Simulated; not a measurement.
Single-point calculation of ZnPt

System: ZnPt (P4/mmm, 2 atoms in the cell).
Method: DFT PBE, spin-orbit coupling, plane waves, PAW.

The structure derives from an entry of the Crystallography Open Database. It belongs to a series of runs on one base structure; here: bulk with spin-orbit coupling. Figures and captions count atoms from 1; the log counts them from 0 in places.

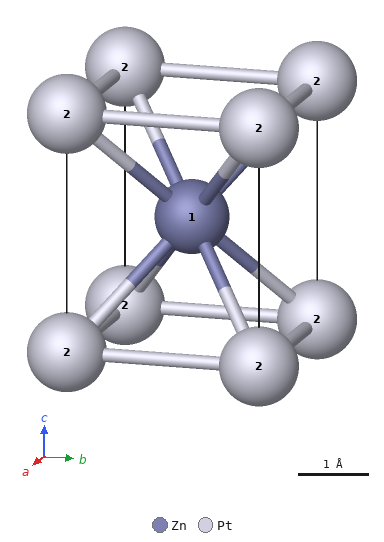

*The structure (ball-and-stick view of the cell of the calculation, set on other vectors, seen slightly off an axis; atoms are numbered from 1 in the order of the input).*

### Input file
```yaml
crystal:
  lattice:
    - [2.8773167709, 0.0, 0.0]
    - [0.0, 4.550477654, 0.0]
    - [0.0, 1.8193588519, 2.2290996317]
  atoms:
    - { symbol: Zn, position: [0.5, 0.5, 0.0] }
    - { symbol: Pt, position: [0.0, 0.0, 0.0] }
basis:
  ecutwfc: 420
kpoints:
  mp_grid: { grid: [12, 8, 15] }
hamiltonian:
  xc: pbe
scf:
  occupations: { method: gaussian, width: 0.1 }
output:
  forces: true
  stress: true
  eigenvalues: true
magnetization:
  noncollinear: true
  spin_orbit: true
```

Machine: 4 threads of Arm Neoverse V2, 24 GiB of memory available, shared host.

Launched with:
```bash
dft run input.yaml --threads 4 --pin off --max-ram 10240MiB --backend cpu --events-out ev --progress --plain --runs-dir out
```

### The program's output
```
Warning: crystal.symmetry: narrowed to the stabiliser of the k-point mesh — unitary ops 16 → 4, anti-unitary 16 → 4; excluded 24 operations that carry a point of the 12×8×15 mesh (shift [0, 0, 0]) off the mesh (the run samples exactly the mesh kpoints.mp_grid names, as under crystal.symmetry.detect: false, and its converged state has the mesh's symmetry, not the crystal's; ε∞, the Born charges and the force constants of a linear response (`dielectric:` by the response, `phonons.method: dfpt`) are averaged over those of the crystal's operations that the state keeps within a tolerance, where `mesh_tensors`, `unaveraged_element` or `gamma_mean_max_change_ev_ang2` stands beside them; a row that `dielectric.field_direction` solves alone is averaged likewise, with nothing beside; a Γ-centred mesh of equal divisions is mapped onto itself by every operation and keeps the whole group, as does a half-shifted one under kpoints.further_shifts: images)
Engine: dft, aarch64-unknown-linux-gnu
Pseudopotentials: kind: paw_fr
Pseudopotential: Zn, paw_fr, valence charge 12, recommended cutoff 420 eV (normal), Zn.paw#standard-fr
Pseudopotential: Pt, paw_fr, valence charge 18, recommended cutoff 420 eV (normal), Pt.paw#standard-fr
Functional definition: PBE
  parameter kappa = 0.804
  parameter beta = 0.06672455060314922
  exchange = pbe_x(kappa = kappa, mu = beta*pi^2/3)
  correlation = pbe_c(beta = beta)
non-collinear run that drives no moment, with spin-orbit: no starting moment large enough to seed its density (crystal.atoms[].spin), no starting occupations that ask for one, no magnetisation constraint and no magnetic field, so the semilocal B_xc is pinned to zero
Crystal: 2 atoms, lattice volume = 29.186 Å³
Basis set: ecut = 420 eV, 575 PW (Γ), exchange–correlation on 40×64×40 points (8 copies of the dense FFT grid, shifted against one another)
Bands: 38, of which v1, the nominal top of the filled ones, is band 30 counted from 1 (29 counted from 0)
Symmetry: 4 space group operations + 4 with time reversal
k-points: 427 of 1440
Projection manifold: j_resolved (fully-relativistic pseudo-atomic orbitals)
Non-local potential: Zn, projectors of the file, l = 0: 2, l = 1: 4, l = 2: 6, l = 3: 2
Non-local potential: Pt, projectors of the file, l = 0: 3, l = 1: 4, l = 2: 4, l = 3: 2
PAW form: soft (Blöchl's): semilocal exchange-correlation on the pseudo side does not see the compensation charge
PAW one-centre angular grid: Zn, 590 points (default); XC on 64 Gauss nodes
PAW one-centre angular grid: Pt, 590 points (default); XC on 64 Gauss nodes
Initial density: superposition of atomic densities (chi_scale 0.1, normalization cell, long waves kept (reshape's long-wave potential 0.00 eV rms))
Initial wavefunctions: pseudopotential atomic-orbital guess
Functional: x = pbe(κ = 0.804, μ = 0.2195149727645171), c = pbe(β = 0.06672455060314922)
SCF iter   1: F=—  HF=-15879.103436 eV  |F-HF|=—  |Δ(HF+E_count)|=         —  Δρ=1.24e-1  dr2=5.66e0  dr2_m=0.00e0 (ungated)  ethr=3.10e-3  |M|=0.00e0 ∫|m|=0.00e0 μB  |m|>n=0.0e0 m-floor=0.0e0 τ_xc=0.0e0  β_m=0.30  ⟨swp⟩=7.1  Hψ=38907  notcnv=0  defer=142
preconditioner: auto → none  [metal: Δε(μ)=0.028 eV  Ē_g=11.975 eV  σ=0.100 eV  W_gap=0.15  n_scr=6 (ndim 8)  ℏωp=32.2 eV  f_vac=0.000  D(μ)=0.59/eV (n_scr^D=2)  sad-step TF]
SCF iter   2: F=—  HF=-15878.166988 eV  |F-HF|=—  |Δ(HF+E_count)|=   9.36e-1  Δρ=6.64e-2  dr2=1.66e0  dr2_m=0.00e0 (ungated)  ethr=3.10e-3  |M|=0.00e0 ∫|m|=0.00e0 μB  |m|>n=0.0e0 m-floor=0.0e0 τ_xc=0.0e0  β_m=0.45  ⟨swp⟩=2.4  Hψ=14127  notcnv=0  defer=1168
SCF iter   3: F=—  HF=-15877.789110 eV  |F-HF|=—  |Δ(HF+E_count)|=   3.78e-1  Δρ=1.59e-2  dr2=3.18e-2  dr2_m=0.00e0 (ungated)  ethr=3.10e-3  |M|=0.00e0 ∫|m|=0.00e0 μB  |m|>n=0.0e0 m-floor=0.0e0 τ_xc=0.0e0  β_m=0.45  ⟨swp⟩=2.1  Hψ=12836  notcnv=0  defer=1174
SCF iter   4: F=—  HF=-15877.792019 eV  |F-HF|=—  |Δ(HF+E_count)|=   2.91e-3  Δρ=6.32e-3  dr2=5.98e-3  dr2_m=0.00e0 (ungated)  ethr=1.06e-4  |M|=0.00e0 ∫|m|=0.00e0 μB  |m|>n=0.0e0 m-floor=0.0e0 τ_xc=0.0e0  β_m=0.54  ⟨swp⟩=2.0  Hψ=15501  notcnv=0  defer=1176
SCF iter   5: F=—  HF=-15877.797620 eV  |F-HF|=—  |Δ(HF+E_count)|=   5.60e-3  Δρ=1.24e-3  dr2=2.60e-4  dr2_m=0.00e0 (ungated)  ethr=1.99e-5  |M|=0.00e0 ∫|m|=0.00e0 μB  |m|>n=0.0e0 m-floor=0.0e0 τ_xc=0.0e0  β_m=0.68  ⟨swp⟩=2.1  Hψ=12533  notcnv=0  defer=1176
SCF iter   6: F=—  HF=-15877.797788 eV  |F-HF|=—  |Δ(HF+E_count)|=   1.69e-4  Δρ=5.40e-4  dr2=5.86e-5  dr2_m=0.00e0 (ungated)  ethr=8.66e-7  |M|=0.00e0 ∫|m|=0.00e0 μB  |m|>n=0.0e0 m-floor=0.0e0 τ_xc=0.0e0  β_m=0.65  ⟨swp⟩=2.0  Hψ=12861  notcnv=0  defer=1176
SCF iter   7: F=—  HF=-15877.797778 eV  |F-HF|=—  |Δ(HF+E_count)|=   1.05e-5  Δρ=1.24e-4  dr2=2.43e-6  dr2_m=0.00e0 (ungated)  ethr=1.95e-7  |M|=0.00e0 ∫|m|=0.00e0 μB  |m|>n=0.0e0 m-floor=0.0e0 τ_xc=0.0e0  β_m=0.75  ⟨swp⟩=2.1  Hψ=12551  notcnv=0  defer=1176
SCF iter   8: F=-15877.797777 eV  HF=-15877.797777 eV  |F-HF|=1.41e-8  |Δ(HF+E_count)|=   5.38e-7  Δρ=8.61e-6  dr2=2.00e-8  dr2_m=0.00e0 (ungated)  ethr=3.33e-10  |M|=0.00e0 ∫|m|=0.00e0 μB  |m|>n=0.0e0 m-floor=0.0e0 τ_xc=0.0e0  ⟨swp⟩=8.0  Hψ=40595  notcnv=0
SCF 1 converged in 8 iterations: F = -15877.797777 eV  dr2 = 2.00e-8
  greatest PAW one-centre occupation: 1.000 electrons in one spin orbital (limit 2), on the Pt atom at site 1 (counted from 0), in its partial waves of l = 0
```

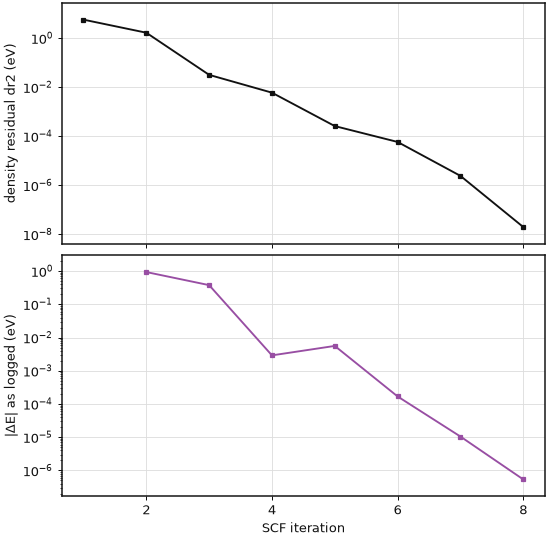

*Convergence of the self-consistent field: density residual dr2 and size of the energy change against the SCF iteration.*

The residual falls at every step.

```
SCF converged after 8 iterations
Magnetization: |M| = 0.0000 μB,  M = (+0.0000, +0.0000, +0.0000) μB
Absolute magnetization: 0.0000 μB (∫|m|)
  site 0: m = (+0.0000, +0.0000, +0.0000) μB, |m| = 0.0000 μB  (R = 1.11 Å)
  site 1: m = (+0.0000, +0.0000, +0.0000) μB, |m| = 0.0000 μB  (R = 1.11 Å)
Free energy (F): -15877.797777 eV
Harris-Foulkes:  -15877.797777 eV  (|F-HF|=1.41e-8)
Internal energy: -15877.795690 eV  (E = F + TS)
E sigma→0 (E₀):  -15877.796734 eV
Entropy (-TS):   -0.002087 eV (-1.044 meV/atom)
Fermi energy:    17.685361 eV
--- Per-component energies (eV) ---
  E_band       = -100.065947
  E_kinetic    = 769.861906
  E_local      = -3023.623040  (includes V_loc(G=0)·N_el)
  E_nonlocal   = 800.502860
  E_hartree    = 1194.106240
  E_xc         = -400.137143
  E_vxc        = -356.431176  (∫ρ·V_xc dr)
  E_paw        = -11307.252943  (= ΣΔE_a)
  E_vpaw       = -678.589295  (= ΣTr[D̂ρ^β])
  E_aug_tail   = -0.000183  (compensation charges beyond the density's cutoff)
  E_ewald      = -3911.253386
  E_smearing   = -0.002087  (= −TS)
  E_closure    = 0.000000  (closes the sum)
  Σ components = -15877.797777   (vs F -15877.797777, Δ=0.00e0)
--- Forces (eV/Å), atoms counted from 1 ---
  atom   1  Zn     0.00000000     0.00000000     0.00000000
  atom   2  Pt     0.00000000     0.00000000     0.00000000
  max |Σ_I F_I| component: 0.00e0 eV/Å
--- Stress (GPa, compression-positive) ---
       -0.497523      -0.000000       0.000000
       -0.000000      -0.127097      -0.293734
        0.000000      -0.293734      -0.152299
  P = ⅓ Tr σ = -0.2590 GPa (-2.590 kbar)
--- Band table (eV; the first three rows and the last of 427) ---
  k-point 0: bands = ["-80.4194", "-80.4194", "-45.7464", "-45.7464", "-30.7868", "-30.7868", "-30.7256", "-30.7256", "7.4027", "7.4027", "9.9925", "9.9925", "10.0330", "10.0330", "10.7114", "10.7114", "10.8122", "10.8122", "11.0628", "11.0628", "13.0070", "13.0070", "13.5856", "13.5856", "15.9383", "15.9383", "16.1853", "16.1853", "17.0044", "17.0044", "19.9919", "19.9919", "25.5930", "25.5930", "26.2741", "26.2741", "26.3904", "26.3904"]
  k-point 1: bands = ["-80.4191", "-80.4191", "-45.7474", "-45.7474", "-30.7884", "-30.7884", "-30.7300", "-30.7300", "7.5633", "7.5633", "10.0332", "10.0332", "10.0676", "10.0676", "10.7163", "10.7163", "10.8152", "10.8152", "11.0586", "11.0586", "13.0309", "13.0309", "13.5786", "13.5786", "15.7630", "15.7630", "16.0835", "16.0835", "16.8881", "16.8881", "19.9504", "19.9504", "25.0967", "25.0967", "26.2699", "26.2699", "27.1668", "27.1668"]
  k-point 2: bands = ["-80.4183", "-80.4183", "-45.7504", "-45.7504", "-30.7948", "-30.7948", "-30.7405", "-30.7405", "8.0288", "8.0288", "10.1186", "10.1186", "10.1851", "10.1851", "10.7261", "10.7261", "10.8199", "10.8199", "11.0479", "11.0479", "13.0898", "13.0898", "13.5715", "13.5715", "15.2262", "15.2262", "15.9308", "15.9308", "16.6389", "16.6389", "19.8221", "19.8221", "24.0022", "24.0022", "27.0270", "27.0270", "28.4861", "28.4861"]
  k-point 426: bands = ["-80.4064", "-80.4064", "-45.7907", "-45.7907", "-30.9252", "-30.9252", "-30.8254", "-30.8254", "9.8503", "9.8503", "10.0105", "10.0105", "10.1705", "10.1705", "10.2003", "10.2003", "11.2801", "11.2801", "12.5902", "12.5902", "14.4140", "14.4140", "15.1850", "15.1850", "15.4064", "15.4064", "16.8608", "16.8608", "17.4971", "17.4971", "18.0003", "18.0003", "22.7085", "22.7085", "23.1609", "23.1609", "26.7635", "26.7635"]
```

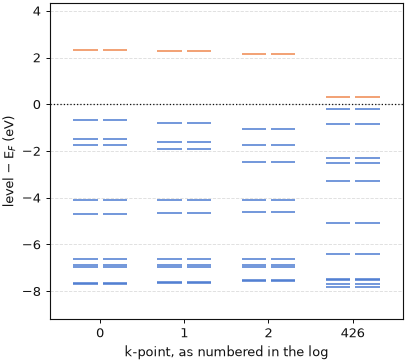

*Kohn–Sham levels near the Fermi level (dotted) at the few k-points that the log prints; levels within 0.02 eV of each other stand side by side.*

The system is metallic on the full mesh.

### Results in brief

| quantity | value |
| --- | --- |
| outcome | converged |
| space group (tolerance 0.01 Å) | P4/mmm (123) |
| electrons treated | 30 |
| free energy | −15877.7978 eV |
| Fermi energy | 17.685 eV |
| gap on the k-point mesh | none (metallic) |
| net moment of the cell | 0.00 μB |
| integrated absolute moment | 0.00 μB |
| pressure | −0.26 GPa |
| largest force (length of the vector) | under 0.001 eV/Å |
| wall time | 16 s (CPU time 63 s) |
| peak memory | 0.98 GiB |

### Notes

The program warns: the k-point mesh lowers the symmetry that the run can use.
